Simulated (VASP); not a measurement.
## Run report: Ta, single-point calculation

The run: single-point calculation of Ta (slab, 3 atoms in the cell). Method and program: Kohn-Sham DFT of a periodic cell, PBE, VASP PAW PBE potentials, recommended, no spin polarisation (VASP 6.6.1).

The structure derives from an entry of the Crystallography Open Database. It belongs to a series of runs on one base structure; here: the clean substrate in the cell of the map.

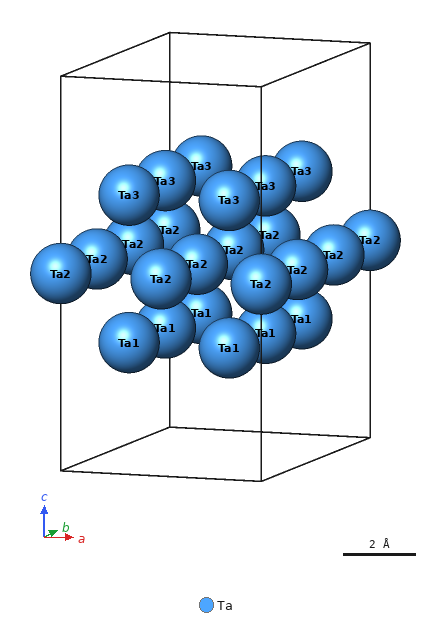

**Figure 1.** The input geometry (spheres-only view of the 2 × 3 repeat of the cell, with the vacuum cut short, seen slightly off an axis; atoms are numbered from 1 in the order of the input).

INCAR:
```
PREC = Accurate
ENCUT = 520
EDIFF = 1E-6
ISMEAR = 0
SIGMA = 0.1
LREAL = F
LASPH = T
NELM = 100
ALGO = Normal
ISIF = 2
LWAVE = F
LCHARG = F
LDIPOL = T
IDIPOL = 3
DIPOL = 0.5 0.5 0.309
GGA = PE
NBANDS = 24
```

KPOINTS:
```
regular mesh
0
Gamma
  9 9 1
```

POSCAR:
```
Ta
1.0
    2.9861803524      0.0000000000      0.0000000000
    0.0000000000      2.9861803524      0.0000000000
    0.0000000000      0.0000000000     19.6753827427
Ta
3
Direct
    0.5000000000      0.5000000000      0.2032997300
    0.0000000000      0.0000000000      0.3094166864
    0.5000000000      0.5000000000      0.4155132761
```

Command:
```bash
cat potpaw_PBE.64/Ta_pv/POTCAR > POTCAR
mpirun -np 1 vasp_std > vasp.out
```

OSZICAR:
```
N       E                     dE             d eps       ncg     rms          rms(c)
DAV:   1     0.215466265857E+03    0.21547E+03   -0.18216E+04   952   0.114E+03
DAV:   2    -0.258454223243E+02   -0.24131E+03   -0.23323E+03   880   0.301E+02
DAV:   3    -0.346085567601E+02   -0.87631E+01   -0.82709E+01   936   0.518E+01
DAV:   4    -0.349403366555E+02   -0.33178E+00   -0.32634E+00   976   0.915E+00
DAV:   5    -0.349521435814E+02   -0.11807E-01   -0.11800E-01   976   0.149E+00    0.191E+01
DAV:   6    -0.340729553912E+02    0.87919E+00   -0.18337E+01   944   0.282E+01    0.919E+00
DAV:   7    -0.334217150394E+02    0.65124E+00   -0.13642E+01   880   0.184E+01    0.737E+00
DAV:   8    -0.321988786055E+02    0.12228E+01   -0.84376E+00  1008   0.131E+01    0.254E+00
DAV:   9    -0.320293138464E+02    0.16956E+00   -0.17585E+00  1008   0.585E+00    0.148E+00
DAV:  10    -0.319752828745E+02    0.54031E-01   -0.15332E-01   920   0.282E+00    0.734E-01
DAV:  11    -0.319700785612E+02    0.52043E-02   -0.43955E-02  1056   0.168E+00    0.318E-01
DAV:  12    -0.319705455543E+02   -0.46699E-03   -0.72249E-03   960   0.786E-01    0.236E-01
DAV:  13    -0.319692148122E+02    0.13307E-02   -0.50581E-03  1040   0.848E-01    0.623E-02
DAV:  14    -0.319692404021E+02   -0.25590E-04   -0.45253E-04   896   0.145E-01    0.306E-02
DAV:  15    -0.319692343957E+02    0.60064E-05   -0.72257E-05   968   0.827E-02    0.119E-02
DAV:  16    -0.319692523713E+02   -0.17976E-04   -0.35238E-05   888   0.266E-02    0.841E-03
DAV:  17    -0.319692728822E+02   -0.20511E-04   -0.10069E-05   872   0.316E-02    0.605E-03
DAV:  18    -0.319692835530E+02   -0.10671E-04   -0.47564E-06   632   0.107E-02    0.215E-03
DAV:  19    -0.319692892826E+02   -0.57296E-05   -0.19479E-06   680   0.864E-03    0.142E-03
DAV:  20    -0.319692970178E+02   -0.77352E-05   -0.83822E-07   656   0.485E-03    0.770E-04
DAV:  21    -0.319693043884E+02   -0.73706E-05   -0.28233E-07   608   0.220E-03    0.576E-04
DAV:  22    -0.319693101324E+02   -0.57440E-05   -0.25089E-07   616   0.197E-03    0.285E-04
DAV:  23    -0.319693125285E+02   -0.23962E-05   -0.73386E-08   552   0.121E-03    0.119E-04
DAV:  24    -0.319693130326E+02   -0.50408E-06   -0.23176E-08   488   0.471E-04
   1 F= -.31969313E+02 E0= -.31959562E+02  d E =-.195018E-01
```

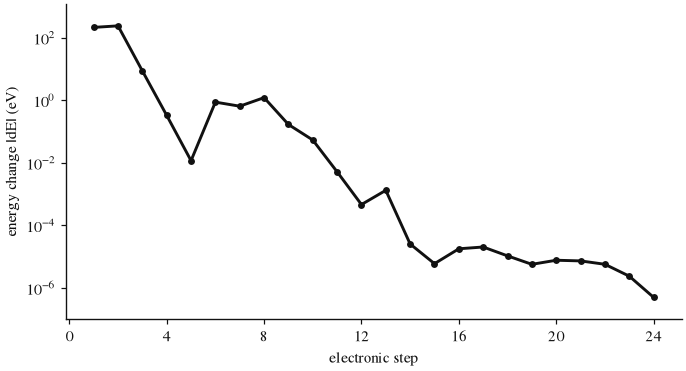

**Figure 2.** Convergence of the self-consistent field: energy change |dE| against the electronic step. It takes 24 electronic steps. The density is held fixed in the first few steps, and dE rises again when its update begins.

Parts of OUTCAR:
```
PREC = Accurate
   ENCUT = 520
   EDIFF = 1E-6
   ISMEAR = 0
   LREAL = F
   LASPH = T
   NELM = 100
   ISIF = 2
   GGA = PE

 ion  position               nearest neighbor table
   1  0.500  0.500  0.203-   2 2.97   2 2.97   2 2.97   2 2.97
   2  0.000  0.000  0.309-   3 2.97   3 2.97   3 2.97   3 2.97   1 2.97   1 2.97   1 2.97   1 2.97

   3  0.500  0.500  0.416-   2 2.97   2 2.97   2 2.97   2 2.97

  LATTYP: Found a simple tetragonal cell.
 ALAT       =     2.9861803524
 C/A-ratio  =     6.5888126037

  Lattice vectors:

 A1 = (   2.9861803524,   0.0000000000,   0.0000000000)
 A2 = (   0.0000000000,   2.9861803524,   0.0000000000)
 A3 = (   0.0000000000,   0.0000000000,  19.6753827427)

Analysis of symmetry for initial positions (statically):
=====================================================================
 Subroutine PRICEL returns:
 Original cell was already a primitive cell.

 Routine SETGRP: Setting up the symmetry group for a
 simple tetragonal supercell.

 Subroutine GETGRP returns: Found  8 space group operations
 (whereof  8 operations were pure point group operations)
 out of a pool of 16 trial point group operations.

The static configuration has the point symmetry C_4v.

Analysis of symmetry for dynamics (positions and initial velocities):
=====================================================================
 Subroutine PRICEL returns:
 Original cell was already a primitive cell.

 Routine SETGRP: Setting up the symmetry group for a
 simple tetragonal supercell.

 Subroutine GETGRP returns: Found  8 space group operations
 (whereof  8 operations were pure point group operations)
 out of a pool of 16 trial point group operations.

The dynamic configuration has the point symmetry C_4v.

 Subroutine INISYM returns: Found  8 space group operations
 (whereof  8 operations are pure point group operations),
 and found     1 'primitive' translations

----------------------------------------------------------------------------------------

                                     Primitive cell

  volume of cell :     175.4508

  direct lattice vectors                    reciprocal lattice vectors
     2.986180352  0.000000000  0.000000000     0.334875956  0.000000000  0.000000000
     0.000000000  2.986180352  0.000000000     0.000000000  0.334875956  0.000000000
     0.000000000  0.000000000 19.675382743     0.000000000  0.000000000  0.050824933

  length of vectors
     2.986180352  2.986180352 19.675382743     0.334875956  0.334875956  0.050824933

  position of ions in fractional coordinates (direct lattice)
     0.500000000  0.500000000  0.203299730
     0.000000000  0.000000000  0.309416686
     0.500000000  0.500000000  0.415513276

  ion indices of the primitive-cell ions
   primitive index   ion index
                 1           1
                 2           2
                 3           3

----------------------------------------------------------------------------------------

 KPOINTS: regular mesh

Automatic generation of k-mesh.
 Grid dimensions read from file:
 generate k-points for:    9    9    1

 Generating k-lattice:

  Cartesian coordinates                     Fractional coordinates (reciprocal lattice)
     0.037208440  0.000000000  0.000000000     0.111111111  0.000000000  0.000000000
     0.000000000  0.037208440  0.000000000     0.000000000  0.111111111  0.000000000
     0.000000000  0.000000000  0.050824933     0.000000000  0.000000000  1.000000000

  Length of vectors
     0.037208440  0.037208440  0.050824933

  Shift w.r.t. Gamma in fractional coordinates (k-lattice)
     0.000000000  0.000000000  0.000000000

 Subroutine IBZKPT returns following result:
 ===========================================

 Found     15 irreducible k-points:

 Following reciprocal coordinates:
            Coordinates               Weight
  0.000000  0.000000  0.000000      1.000000
  0.111111  0.000000  0.000000      4.000000
  0.222222  0.000000  0.000000      4.000000
  0.333333  0.000000  0.000000      4.000000
  0.444444  0.000000  0.000000      4.000000
  0.111111  0.111111  0.000000      4.000000
  0.222222  0.111111  0.000000      8.000000
  0.333333  0.111111  0.000000      8.000000
  0.444444  0.111111  0.000000      8.000000
  0.222222  0.222222  0.000000      4.000000
  0.333333  0.222222  0.000000      8.000000
  0.444444  0.222222  0.000000      8.000000
  0.333333  0.333333  0.000000      4.000000
  0.444444  0.333333  0.000000      8.000000
  0.444444  0.444444  0.000000      4.000000
   k-points           NKPTS =     15   k-points in BZ     NKDIM =     15   number of bands    NBANDS=     24
   number of dos      NEDOS =    301   number of ions     NIONS =      3
   total plane-waves  NPLWV =  86400
   dimension x,y,z NGX =    24 NGY =   24 NGZ =  150
   dimension x,y,z NGXF=    48 NGYF=   48 NGZF=  300
   ions per type =               3
   NGX,Y,Z   is equivalent  to a cutoff of  13.36, 13.36, 12.67 a.u.
   NGXF,Y,Z  is equivalent  to a cutoff of  26.72, 26.72, 25.35 a.u.
 SYSTEM =  unknown system
   PREC   = accura    normal or accurate (medium, high low for compatibility)
   ISTART =      0    job   : 0-new  1-cont  2-samecut
   ICHARG =      2    charge: 1-file 2-atom 10-const
   ISPIN  =      1    spin polarized calculation?
   LNONCOLLINEAR =      F non collinear calculations
   LSORBIT =      F    spin-orbit coupling
   LASPH  =      T    aspherical Exc in radial PAW
   ENCUT  =  520.0 eV  38.22 Ry    6.18 a.u.   5.55  5.55 36.58*2*pi/ulx,y,z
   NELM   =    100;   NELMIN=  2; NELMDL= -5     # of ELM steps
   EDIFF  = 0.1E-05   stopping-criterion for ELM
   LREAL  =      F    real-space projection
   EDIFFG = 0.1E-04   stopping-criterion for IOM
   NSW    =      0    number of steps for IOM
   IBRION =     -1    ionic relax: 0-MD 1-quasi-New 2-CG
   NFREE  =      0    steps in history (QN), initial steepest desc. (CG)
   ISIF   =      2    stress and relaxation
   ISYM   =      2    0-nonsym 1-usesym 2-fastsym
   POTIM  = 0.5000    time-step for ionic-motion
   TEBEG  =    0.0;   TEEND  =   0.0 temperature during run
   PSTRESS=    0.0 pullay stress
   NELECT =      33.0000    total number of electrons
   NUPDOWN=      -1.0000    fix difference up-down
   EMIN   =  10.00;   EMAX   =-10.00  energy-range for DOS
   EFERMI =   0.00;   METHOD = LEGACY
   ISMEAR =     0;   SIGMA  =   0.10  broadening in eV -4-tet -1-fermi 0-gaus
   EFERMI_NEDOS =   21; number of points for ismear=-14 and -15
   IALGO  =     38    algorithm
   IMIX   =      4    mixing-type and parameters
     AMIX     =   0.40;   BMIX     =  1.00
     AMIX_MAG =   1.60;   BMIX_MAG =  1.00
  volume/ion in A,a.u.               =      58.48       394.67
  Fermi-wavevector in a.u.,A,eV,Ry     =   0.937982  1.772529 11.970539  0.879810
  Thomas-Fermi vector in A             =   2.065148
   LORBIT       =      0    0 simple, 1 ext, 2 COOP (PROOUT), +10 PAW based schemes
   GGA     = PE    functional components
   LHFCALC =     F    Hartree Fock is set to
   AEXX    =    0.0000 exact exchange contribution
   IVDW    =     0    specifies the selected vdW correction
   LEPSILON=     F    determine dielectric tensor
   LRPA    =     F    only Hartree local field effects (RPA)
 non-spin polarized calculation
 Gauss-broadening in eV      SIGMA  =   0.10
  energy-cutoff  :      520.00
  volume of cell :      175.45
 maximum number of plane-waves:      4764
 NGX is ok and might be reduce to    24
   NGX = 11   NGY = 11   NGZ = 73

 dipolmoment           0.000000      0.000000      0.000035 electrons x Angstroem

 number of electron      32.9999995 magnetization

 dipolmoment           0.000000      0.000000     -0.000020 electrons x Angstroem

 Free energy of the ion-electron system (eV)
  ---------------------------------------------------
  ext. energy  EPLUGINS =         0.00000000
  ---------------------------------------------------
  free energy    TOTEN  =       -31.96931303 eV

  energy without entropy =      -31.94981125  energy(sigma->0) =      -31.95956214

 E-fermi :  -1.0702     XC(G=0):  -5.1519     alpha+bet : -4.0958

 val. band max:       -1.1270484378   @ k =   0.2222   0.2222   0.0000
 cond. band min:      -1.0313323683   @ k =   0.4444   0.1111   0.0000
 fundamental gap:      0.0957160694
 Fermi energy:        -1.0701884251

 k-point     1 :       0.0000    0.0000    0.0000
  band No.  band energies     occupation
      1     -36.0121      2.00000
      2     -35.7991      2.00000
      3     -35.4807      2.00000
      4     -35.4807      2.00000
      5     -35.3848      2.00000
      6     -35.3848      2.00000
      7     -35.2805      2.00000
      8     -35.1968      2.00000
      9     -35.1968      2.00000
     10      -8.5543      2.00000
     11      -6.4433      2.00000
     12      -5.5009      2.00000
     13      -4.3099      2.00000
     14      -3.0453      2.00000
     15      -1.5901      2.00000
     16      -1.4483      2.00000
     17      -1.4131      2.00000
     18      -0.3734      0.00000
     19      -0.3734      0.00000
     20       0.6688      0.00000
     21       1.1310      0.00000
     22       1.2800      0.00000
     23       1.2800      0.00000
     24       2.2849      0.00000

 k-point     2 :       0.1111    0.0000    0.0000
  band No.  band energies     occupation
      1     -35.9937      2.00000
      2     -35.8180      2.00000
      3     -35.5248      2.00000
      4     -35.4825      2.00000
      5     -35.4678      2.00000
      6     -35.3794      2.00000
      7     -35.2554      2.00000
      8     -35.2516      2.00000
      9     -35.1989      2.00000
     10      -8.2497      2.00000
     11      -6.1813      2.00000
     12      -5.2282      2.00000
     13      -4.0992      2.00000
     14      -2.8993      2.00000
     15      -1.6437      2.00000
     16      -1.4609      2.00000
     17      -1.3474      1.99991
     18      -0.3453      0.00000
     19      -0.3139      0.00000
     20       0.1311      0.00000
     21       0.7076      0.00000
     22       0.9772      0.00000
     23       1.8775      0.00000
     24       2.2364      0.00000

 k-point     3 :       0.2222    0.0000    0.0000
  band No.  band energies     occupation
      1     -35.9528      2.00000
      2     -35.8876      2.00000
      3     -35.6545      2.00000
      4     -35.6352      2.00000
      5     -35.4328      2.00000
      6     -35.3775      2.00000
      7     -35.3657      2.00000
      8     -35.2453      2.00000
      9     -35.2068      2.00000
     10      -7.4329      2.00000
     11      -5.6119      2.00000
     12      -4.6640      2.00000
     13      -3.4873      2.00000
     14      -2.4463      2.00000
     15      -1.8912      2.00000
     16      -1.6226      2.00000
     17      -0.9169      0.03018
     18      -0.8191      0.00038
     19      -0.2227      0.00000
     20      -0.0021      0.00000
     21       0.3309      0.00000
     22       0.6426      0.00000
     23       1.7840      0.00000
     24       1.8202      0.00000

 k-point     4 :       0.3333    0.0000    0.0000
  band No.  band energies     occupation
      1     -35.9963      2.00000
      2     -35.9641      2.00000
      3     -35.7826      2.00000
      4     -35.7572      2.00000
      5     -35.4552      2.00000
      6     -35.3862      2.00000
      7     -35.3501      2.00000
      8     -35.2684      2.00000
      9     -35.2225      2.00000
     10      -6.3856      2.00000
     11      -5.2258      2.00000
     12      -4.2782      2.00000
     13      -2.8762      2.00000
     14      -2.0316      2.00000
     15      -1.6186      2.00000
     16      -1.5897      2.00000
     17      -1.2365      1.98136
     18      -0.8719      0.00505
     19      -0.3219      0.00000
     20      -0.2883      0.00000
     21       0.6343      0.00000
     22       1.0800      0.00000
     23       1.1761      0.00000
     24       1.6106      0.00000

 k-point     5 :       0.4444    0.0000    0.0000
  band No.  band energies     occupation
      1     -36.0749      2.00000
      2     -36.0400      2.00000
      3     -35.8945      2.00000
      4     -35.7414      2.00000
      5     -35.4775      2.00000
      6     -35.3461      2.00000
      7     -35.3399      2.00000
      8     -35.2954      2.00000
      9     -35.2423      2.00000
     10      -5.5981      2.00000
     11      -5.1446      2.00000
     12      -4.1765      2.00000
     13      -2.3642      2.00000
     14      -2.2447      2.00000
     15      -1.5530      2.00000
     16      -1.3449      1.99990
     17      -1.1535      1.76155
     18      -0.6490      0.00000
     19      -0.5526      0.00000
     20      -0.5174      0.00000
     21       0.6411      0.00000
     22       1.0077      0.00000
     23       1.8050      0.00000
     24       1.8609      0.00000

 [... the levels of 9 k-points are left out ...]

 k-point    15 :       0.4444    0.4444    0.0000
  band No.  band energies     occupation
      1     -36.0064      2.00000
      2     -36.0055      2.00000
      3     -35.8459      2.00000
      4     -35.8330      2.00000
      5     -35.7087      2.00000
      6     -35.6835      2.00000
      7     -35.5749      2.00000
      8     -35.5589      2.00000
      9     -35.3855      2.00000
     10      -5.0283      2.00000
     11      -4.7433      2.00000
     12      -3.9548      2.00000
     13      -3.9283      2.00000
     14      -3.6593      2.00000
     15      -2.1235      2.00000
     16      -2.0094      2.00000
     17       0.2346      0.00000
     18       1.0959      0.00000
     19       1.2451      0.00000
     20       2.1026      0.00000
     21       2.2477      0.00000
     22       2.5041      0.00000
     23       2.7155      0.00000
     24       4.5199      0.00000

------------------------ aborting loop because EDIFF is reached ----------------------------------------

 vacuum level on the upper side and lower side of the slab       (xc-potential included)        -0.171        -0.173

  FORCE on cell =-STRESS in cart. coord.  units (eV):
  Direction    XX          YY          ZZ          XY          YZ          ZX
  --------------------------------------------------------------------------------------
  -------------------------------------------------------------------------------------
  Total       -7.0262789     -7.0262789     -0.1138120      0.0000000      0.0000000      0.0000000
  in kB      -64.1624161    -64.1624161     -1.0393060      0.0000000      0.0000000      0.0000000
  external PRESSURE =     -43.1213794 kB  Pullay stress =       0.0000000 kB

 VOLUME and BASIS-vectors are now :
 -----------------------------------------------------------------------------
  energy-cutoff  :      520.00
  volume of cell :      175.45
      direct lattice vectors                 reciprocal lattice vectors
     2.986180352  0.000000000  0.000000000     0.334875956  0.000000000  0.000000000
     0.000000000  2.986180352  0.000000000     0.000000000  0.334875956  0.000000000
     0.000000000  0.000000000 19.675382743     0.000000000  0.000000000  0.050824933

 POSITION                                       TOTAL-FORCE (eV/Angst)
 -----------------------------------------------------------------------------------
      1.49309      1.49309      4.00000         0.000000      0.000000      0.024121
      0.00000      0.00000      6.08789        -0.000000     -0.000000     -0.001650
      1.49309      1.49309      8.17538        -0.000000      0.000000     -0.022470
 -----------------------------------------------------------------------------------
    total drift:                                0.000000     -0.000000     -0.000142

  FREE ENERGIE OF THE ION-ELECTRON SYSTEM (eV)
  ---------------------------------------------------
  free  energy   TOTEN  =       -31.9693130326 eV

  energy  without entropy=      -31.9498112477  energy(sigma->0) =      -31.95956214

 vacuum level on the upper side and lower side of the slab         3.391         3.392
```

CONTCAR:
```
Ta
   1.00000000000000
     2.9861803523999999    0.0000000000000000    0.0000000000000000
     0.0000000000000000    2.9861803523999999    0.0000000000000000
     0.0000000000000000    0.0000000000000000   19.6753827426999983
  Ta
     3
Direct
     0.5000000000000000    0.5000000000000000    0.2032997299999977
     0.0000000000000000    0.0000000000000000    0.3094166863999988
     0.5000000000000000    0.5000000000000000    0.4155132761000004

  0.00000000E+00  0.00000000E+00  0.00000000E+00
  0.00000000E+00  0.00000000E+00  0.00000000E+00
  0.00000000E+00  0.00000000E+00  0.00000000E+00
```

Summary:

- outcome: converged
- electrons treated: 33
- free energy: −31.9693 eV
- Fermi energy: −1.070 eV
- gap on the k-point mesh: none (metallic)
- largest force (length of the vector): 0.024 eV/Å
- hardware: 1 thread of AMD EPYC (Zen 3), 1656 GiB of memory available, shared host
- wall time: 1.7 min
- peak memory: 0.25 GiB

Remarks:

Spin–orbit coupling is left out, which matters for Ta.
